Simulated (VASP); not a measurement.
# YAlNi with SCAN: from relaxation to properties, part 2 of 6

Aim: relax YAlNi with SCAN, compute its properties on that cell and hold them against experiment. The start is a computed cell from the Materials Project.

VASP 6.6.1; SCAN, spin-polarised from a ferromagnetic start; plane waves and PAW (Y_sv, Al, Ni).

Still holding for the runs below: The k-mesh is coarse for a metal.

So far: The structure; Full relaxation (SCAN).

### Step 2. Full relaxation (SCAN) (continued)

The steps of the relaxation:

| step | energy less that of the first step (eV) | largest force (eV/Å) | pressure (GPa) | volume (Å³) |
| --- | --- | --- | --- | --- |
| 1 | 0.0000 | 0.1212 | -1.05 | 162.07 |
| 2 | -0.0102 | 0.0651 | 0.82 | 159.31 |
| 3 | -0.0110 | 0.0779 | 0.43 | 159.92 |
| 4 | -0.0110 | 0.0806 | 0.34 | 160.05 |
| 5 | -0.0141 | 0.0107 | 0.09 | 160.33 |
| 6 | -0.0143 | 0.0271 | 0.00 | 160.45 |
| 7 | -0.0143 | 0.0282 | 0.00 | 160.46 |
| 8 | -0.0146 | 0.0165 | -0.01 | 160.48 |
| 9 | -0.0147 | 0.0143 | -0.01 | 160.48 |
| 10 | -0.0148 | 0.0092 | -0.01 | 160.49 |

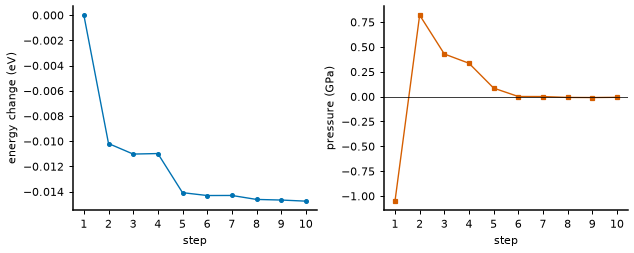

Energy and pressure along the relaxation.

| conventional cell, symmetrised | before | after | change |
| --- | --- | --- | --- |
| a (Å) | 6.938 | 6.951 | +0.2 % |
| b (Å) | 6.938 | 6.951 | +0.2 % |
| c (Å) | 3.888 | 3.835 | -1.4 % |
| volume (Å³/atom) | 18.01 | 17.83 | -1.0 % |

Final coordinates:

```cif
data_structure
_symmetry_space_group_name_H-M 'P 1'
_symmetry_Int_Tables_number 1
_cell_length_a 6.9515
_cell_length_b 6.9515
_cell_length_c 3.8350
_cell_angle_alpha 90.000
_cell_angle_beta 90.000
_cell_angle_gamma 120.000
_cell_volume 160.49
loop_
_atom_site_label
_atom_site_type_symbol
_atom_site_fract_x
_atom_site_fract_y
_atom_site_fract_z
_atom_site_occupancy
Y1 Y 0.00000 0.58279 0.00000 1
Y2 Y 0.58279 0.00000 0.00000 1
Y3 Y 0.41721 0.41721 0.00000 1
Al4 Al 0.23392 0.00000 0.50000 1
Al5 Al 0.76608 0.76608 0.50000 1
Al6 Al 0.00000 0.23392 0.50000 1
Ni7 Ni 0.66667 0.33333 0.50000 1
Ni8 Ni 0.00000 0.00000 0.00000 1
Ni9 Ni 0.33333 0.66667 0.50000 1
```

This step gave:

```
electrons                                         : 72
bands                                             : 51
irreducible k points                              : 16
symmetry operations                               : 12
free energy (TOTEN)                               : -160.8717 eV
energy at zero smearing                           : -160.8660 eV
Fermi energy                                      : 6.111 eV
pressure                                          : -0.007261 GPa
moment of the cell, from the last line of the log : -0.0238 μB
metallic                                          : yes
SCF cycles over all ionic steps                   : 120
```

Spin moment in the PAW sphere by atom:

| atom | spin moment in the PAW sphere (μB) |
| --- | --- |
| Y1 | -0.0020 |
| Y2 | -0.0020 |
| Y3 | -0.0020 |
| Al4 | 0.0000 |
| Al5 | 0.0000 |
| Al6 | 0.0000 |
| Ni7 | -0.0020 |
| Ni8 | -0.0060 |
| Ni9 | -0.0020 |

It ends with a largest force of 0.009 eV/Å and a pressure of -0.01 GPa.

### Step 3. Density, ELF and potential (SCAN)

The relaxed cell gets a fresh self-consistent run, on a basis set for its own volume, to fix the density and to check the remaining stress.

INCAR reads:

```
SYSTEM = YAlNi
PREC = Accurate
ENCUT = 400
EDIFF = 1E-06
NELM = 100
ISMEAR = 1
SIGMA = 0.2
LREAL = .FALSE.
ALGO = Normal
METAGGA = SCAN
LASPH = .TRUE.
NBANDS = 51
ISPIN = 2
MAGMOM = 0 0 0 0 0 0 1 1 1
LMAXMIX = 4
LORBIT = 11
LWAVE = .FALSE.
LCHARG = .TRUE.
ISIF = 2
LELF = .TRUE.
LVHAR = .TRUE.
```

POSCAR reads:

```
YAlNi
1.0
    6.9514877421      0.0000000000      0.0000000000
   -3.4757438711      6.0201649788      0.0000000000
    0.0000000000      0.0000000000      3.8350348198
Y Al Ni
3 3 3
Direct
    0.0000000000      0.5827912795      0.0000000000
    0.5827912795      0.0000000000      0.0000000000
    0.4172087205      0.4172087205      0.0000000000
    0.2339160133      0.0000000000      0.5000000000
    0.7660839867      0.7660839867      0.5000000000
    0.0000000000      0.2339160133      0.5000000000
    0.6666666700      0.3333333300      0.5000000000
    0.0000000000      0.0000000000      0.0000000000
    0.3333333300      0.6666666700      0.5000000000
```

KPOINTS reads:

```
Automatic mesh
0
Gamma
4 4 6
0 0 0
```

Potentials, in the order of the species: Y_sv, Al and Ni (PBE family, release 64).

On the command line:

```console
$ mpirun -np 8 vasp_std
```

Log:

```text
[banner, memory and clock lines left out]
running    8 mpi-ranks, on    1 nodes
 distrk:  each k-point on    8 cores,    1 groups
 distr:  one band on    1 cores,    8 groups

 POSCAR found type information on POSCAR Y AlNi
 POSCAR found :  3 types and       9 ions
 [... a notice as in an earlier step ...]

 [... a notice as in an earlier step ...]

 LDA part: xc-table for (None), standard interpolation
|                                                                             |
|           W    W    AA    RRRRR   N    N  II  N    N   GGGG   !!!           |
|           W    W   A  A   R    R  NN   N  II  NN   N  G    G  !!!           |
|           W    W  A    A  R    R  N N  N  II  N N  N  G       !!!           |
|           W WW W  AAAAAA  RRRRR   N  N N  II  N  N N  G  GGG   !            |
|           WW  WW  A    A  R   R   N   NN  II  N   NN  G    G                |
|           W    W  A    A  R    R  N    N  II  N    N   GGGG   !!!           |
|                                                                             |
|     The number of bands has been changed from the values supplied in        |
|     The orbitals not found in the WAVECAR file will be initialized with     |
|     random numbers, which is usually adequate. For correlated               |
|     calculations, however, you should redo the groundstate calculation.     |
|     I found NBANDS = 51. Now, NBANDS = 56.                                  |
|                                                                             |

 POSCAR, INCAR and KPOINTS ok, starting setup
 FFT: planning ... GRIDC
 FFT: planning ... GRID_SOFT
 FFT: planning ... GRID
 WAVECAR not read
 entering main loop
       N       E                     dE             d eps       ncg     rms          rms(c)
DAV:   1     0.364012721944E+03    0.36401E+03   -0.25929E+04  3584   0.112E+03
DAV:   2    -0.127514398368E+03   -0.49153E+03   -0.46592E+03  3712   0.322E+02
DAV:   3    -0.173680306463E+03   -0.46166E+02   -0.43772E+02  4928   0.944E+01
DAV:   4    -0.180073069564E+03   -0.63928E+01   -0.62102E+01  6352   0.242E+01
DAV:   5    -0.180222560751E+03   -0.14949E+00   -0.14937E+00  4704   0.406E+00    0.722E+01
DAV:   6    -0.184631547764E+03   -0.44090E+01   -0.14561E+02  4688   0.123E+02    0.499E+01
DAV:   7    -0.160968966563E+03    0.23663E+02   -0.82574E+01  4888   0.804E+01    0.316E+01
DAV:   8    -0.163630399655E+03   -0.26614E+01   -0.11568E+01  5464   0.336E+01    0.294E+01
DAV:   9    -0.161824316850E+03    0.18061E+01   -0.10254E+01  5152   0.382E+01    0.185E+01
DAV:  10    -0.161132500306E+03    0.69182E+00   -0.91781E+00  4632   0.213E+01    0.896E+00
DAV:  11    -0.161011825656E+03    0.12067E+00   -0.66375E-01  4208   0.572E+00    0.680E+00
DAV:  12    -0.160954131279E+03    0.57694E-01   -0.11088E-01  4656   0.229E+00    0.432E+00
DAV:  13    -0.160882591010E+03    0.71540E-01   -0.76715E-02  5072   0.251E+00    0.205E+00
DAV:  14    -0.160866635916E+03    0.15955E-01   -0.59906E-02  5280   0.196E+00    0.491E-01
DAV:  15    -0.160869953444E+03   -0.33175E-02   -0.15360E-02  4088   0.741E-01    0.640E-01
DAV:  16    -0.160869452893E+03    0.50055E-03   -0.45780E-03  4928   0.559E-01    0.258E-01
DAV:  17    -0.160869607015E+03   -0.15412E-03   -0.12890E-03  4424   0.228E-01    0.769E-02
DAV:  18    -0.160869676500E+03   -0.69485E-04   -0.31819E-04  4408   0.110E-01    0.609E-02
DAV:  19    -0.160869728714E+03   -0.52215E-04   -0.13440E-04  4136   0.705E-02    0.418E-02
DAV:  20    -0.160869731564E+03   -0.28493E-05   -0.35857E-05  4056   0.316E-02    0.330E-02
DAV:  21    -0.160869708751E+03    0.22813E-04   -0.20128E-05  4840   0.342E-02    0.139E-02
DAV:  22    -0.160869704957E+03    0.37934E-05   -0.46447E-06  3776   0.146E-02    0.995E-03
DAV:  23    -0.160869695995E+03    0.89626E-05   -0.22365E-06  3424   0.105E-02    0.360E-03
DAV:  24    -0.160869692798E+03    0.31969E-05   -0.93600E-07  2680   0.488E-03    0.120E-03
DAV:  25    -0.160869692126E+03    0.67144E-06   -0.28732E-07  2360   0.286E-03
   1 F= -.16086969E+03 E0= -.16086397E+03  d E =-.171708E-01  mag=     0.0034
```

It took 2 min on 8 MPI ranks of AMD EPYC 9R45, shared host; peak memory 1.3 GiB; 16 min of CPU time.

Parts of OUTCAR (step 3):

```text
  LATTYP: Found a hexagonal cell.
 ALAT       =     6.9514877421
 C/A-ratio  =     0.5516854754

The static configuration has the point symmetry D_3h.

 Found     16 irreducible k-points:

   k-points           NKPTS =     16   k-points in BZ     NKDIM =     16   number of bands    NBANDS=     56

   ENCUT  =  400.0 eV  29.40 Ry    5.42 a.u.  11.34 11.34  6.25*2*pi/ulx,y,z

   NELECT =      72.0000    total number of electrons

 E-fermi :   6.1106

 spin component 1
 k-point     1 :       0.0000    0.0000    0.0000
  band No.  band energies     occupation
    ...
     30       4.3197      1.00000
     31       4.6479      1.00000
     32       4.6480      1.00000
     33       4.7075      1.00000
     34       4.7075      1.00000
     35       7.0196     -0.00000
     36       7.0207     -0.00000
     37       7.2804     -0.00000
     38       7.2804     -0.00000
     39       7.3139     -0.00000
    ...

 k-point     2 :       0.2500    0.0000    0.0000
  band No.  band energies     occupation
    ...
     30       4.3688      1.00000
     31       4.4275      1.00000
     32       4.5083      1.00000
     33       5.1736      1.00000
     34       5.3762      1.00000
     35       6.4089     -0.02802
     36       6.6783     -0.00022
     37       7.0051     -0.00000
     38       7.1101     -0.00000
     39       7.3815     -0.00000
    ...

 k-point     3 :       0.5000    0.0000    0.0000
  band No.  band energies     occupation
    ...
     30       4.2874      1.00000
     31       4.3706      1.00000
     32       4.7099      1.00000
     33       5.3834      1.00000
     34       6.0650      0.68744
     35       6.2139      0.12095
     36       6.4560     -0.01739
     37       6.4599     -0.01657
     38       7.1596     -0.00000
     39       7.3092     -0.00000
    ...

 k-point     4 :       0.2500    0.2500    0.0000
  band No.  band energies     occupation
    ...
     30       4.2617      1.00000
     31       4.2933      1.00000
     32       4.6848      1.00000
     33       5.1228      1.00000
     34       6.0671      0.67926
     35       6.2224      0.09912
     36       6.4690     -0.01474
     37       6.7561     -0.00002
     38       7.3122     -0.00000
     39       7.3485     -0.00000
    ...

  Total       -0.0002734     -0.0002734     -0.0474534      0.0000000     -0.0000000      0.0000000
  in kB       -0.0027291     -0.0027291     -0.4737212      0.0000000     -0.0000000      0.0000000
  external PRESSURE =      -0.1597265 kB  Pullay stress =       0.0000000 kB

  energy-cutoff  :      400.00
  volume of cell :      160.49
      direct lattice vectors                 reciprocal lattice vectors
     6.951487742  0.000000000  0.000000000     0.143854098  0.083054202  0.000000000
    -3.475743871  6.020164979  0.000000000     0.000000000  0.166108405  0.000000000
     0.000000000  0.000000000  3.835034820     0.000000000  0.000000000  0.260753825

 POSITION                                       TOTAL-FORCE (eV/Angst)
 -----------------------------------------------------------------------------------
     -2.02563      3.50850      0.00000        -0.004797      0.008308     -0.000000
      4.05127      0.00000      0.00000         0.009593     -0.000000     -0.000000
      1.45011      2.51167      0.00000        -0.004797     -0.008308     -0.000000
      1.62606      0.00000      1.91752        -0.007399     -0.000000     -0.000000
      2.66271      4.61195      1.91752         0.003699      0.006407      0.000000
     -0.81303      1.40821      1.91752         0.003699     -0.006407      0.000000
      3.47574      2.00672      1.91752         0.000000     -0.000000     -0.000000
      0.00000      0.00000      0.00000         0.000000     -0.000000     -0.000000
     -0.00000      4.01344      1.91752         0.000000     -0.000000     -0.000000
 -----------------------------------------------------------------------------------
    total drift:                               -0.000103     -0.000179      0.000006

  FREE ENERGIE OF THE ION-ELECTRON SYSTEM (eV)
  ---------------------------------------------------
  free  energy   TOTEN  =      -160.8696921264 eV

  energy  without entropy=     -160.8525213433  energy(sigma->0) =     -160.86396853

 total charge
# of ion       s       p       d       f       tot
--------------------------------------------------
    1        2.228   6.410   1.008   0.041   9.686
    2        2.228   6.410   1.008   0.041   9.686
    3        2.228   6.410   1.008   0.041   9.686
    4        0.432   0.399   0.000   0.000   0.831
    5        0.432   0.399   0.000   0.000   0.831
    6        0.432   0.399   0.000   0.000   0.831
    7        0.595   0.377   8.387   0.000   9.360
    8        0.567   0.517   8.402   0.000   9.486
    9        0.595   0.377   8.387   0.000   9.360
--------------------------------------------------
tot          9.736  21.698  28.199   0.124  59.757

 magnetization (x)
# of ion       s       p       d       f       tot
--------------------------------------------------
    1        0.000   0.000   0.000   0.000   0.000
    2        0.000   0.000   0.000   0.000   0.000
    3        0.000   0.000   0.000   0.000   0.000
    4        0.000   0.000   0.000   0.000   0.000
    5        0.000   0.000   0.000   0.000   0.000
    6        0.000   0.000   0.000   0.000   0.000
    7       -0.000   0.000   0.000   0.000   0.000
    8        0.000  -0.000   0.001   0.000   0.001
    9       -0.000   0.000   0.000   0.000   0.000
--------------------------------------------------
tot          0.000   0.001   0.002   0.000   0.002

[... 3 parts as in an earlier step ...]

[... 10 further parts left out ...]
```

With spin, VASP writes an ELF for each channel.

Numbers from this step:

```yaml
electronic_steps: 25
bands: 56
free_energy_toten: -160.8697 eV
energy_at_zero_smearing: -160.8640 eV
pressure: -0.01597 GPa
moment_of_the_cell_from_the_last_line_of_the_log: 0 μB
```

Valence electrons inside each PAW sphere by angular momentum. Sphere charges, by row:

| atom | s (e) | p (e) | d (e) | f (e) | tot (e) |
| --- | --- | --- | --- | --- | --- |
| Y1 | 2.228 | 6.41 | 1.008 | 0.041 | 9.686 |
| Y2 | 2.228 | 6.41 | 1.008 | 0.041 | 9.686 |
| Y3 | 2.228 | 6.41 | 1.008 | 0.041 | 9.686 |
| Al4 | 0.432 | 0.399 | 0 | 0 | 0.831 |
| Al5 | 0.432 | 0.399 | 0 | 0 | 0.831 |
| Al6 | 0.432 | 0.399 | 0 | 0 | 0.831 |
| Ni7 | 0.595 | 0.377 | 8.387 | 0 | 9.36 |
| Ni8 | 0.567 | 0.517 | 8.402 | 0 | 9.486 |
| Ni9 | 0.595 | 0.377 | 8.387 | 0 | 9.36 |

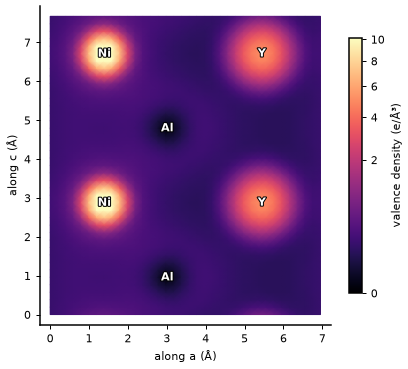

Valence density in the ac plane at fractional y = 0.000, with atoms of Y and Al and Ni within 0.2 Å of it. It is the smooth field of the valence electrons, not physical close to the nuclei. The map starts off the cell's origin, so that atoms lie inside it. The colour scale is stretched toward low values.

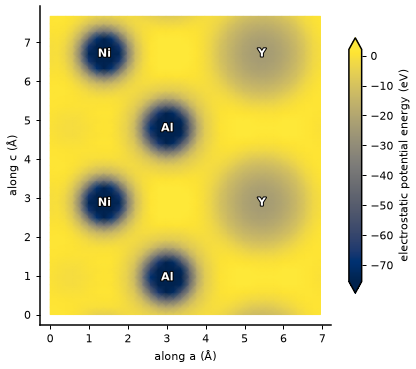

Electrostatic potential energy in the ac plane at fractional y = 0.000, with atoms of Y and Al and Ni within 0.2 Å of it. With pseudopotentials it is smooth inside the atoms' cores, unlike the true potential. The map starts off the cell's origin, so that atoms lie inside it.

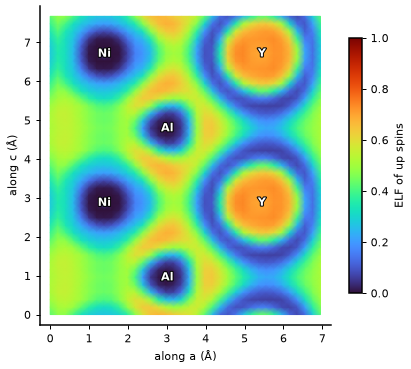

ELF of up spins in the ac plane at fractional y = 0.000, with atoms of Y and Al and Ni within 0.2 Å of it. It is the smooth field of the valence electrons, not physical close to the nuclei. The map starts off the cell's origin, so that atoms lie inside it.

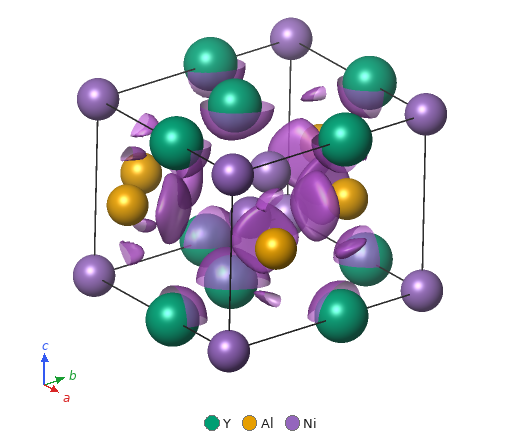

Surface of ELF of up spins = 0.66.

In this run the pressure is -0.02 GPa, small enough to go on.

(Part 2 of 6 ends here.)

[Lines on the potential files, build, host, timing and source positions are cut from VASP's logs without a mark.]

[Logs are printed without paths, hosts, clocks, repeated set-up lines and the standing remarks that a program may print on its own settings, such as how far it seeks lower states.]

[Hosts, paths, dates, database ids (printed as entryN), source tags and the programs' standing remarks are cut or masked in the printed files.]

[A measured line is paired with the nearest computed mode of its activity, which favours agreement.]

[In band tables of VASP the shares of atoms and orbitals are scaled to a sum of 1 inside the atoms' spheres.]
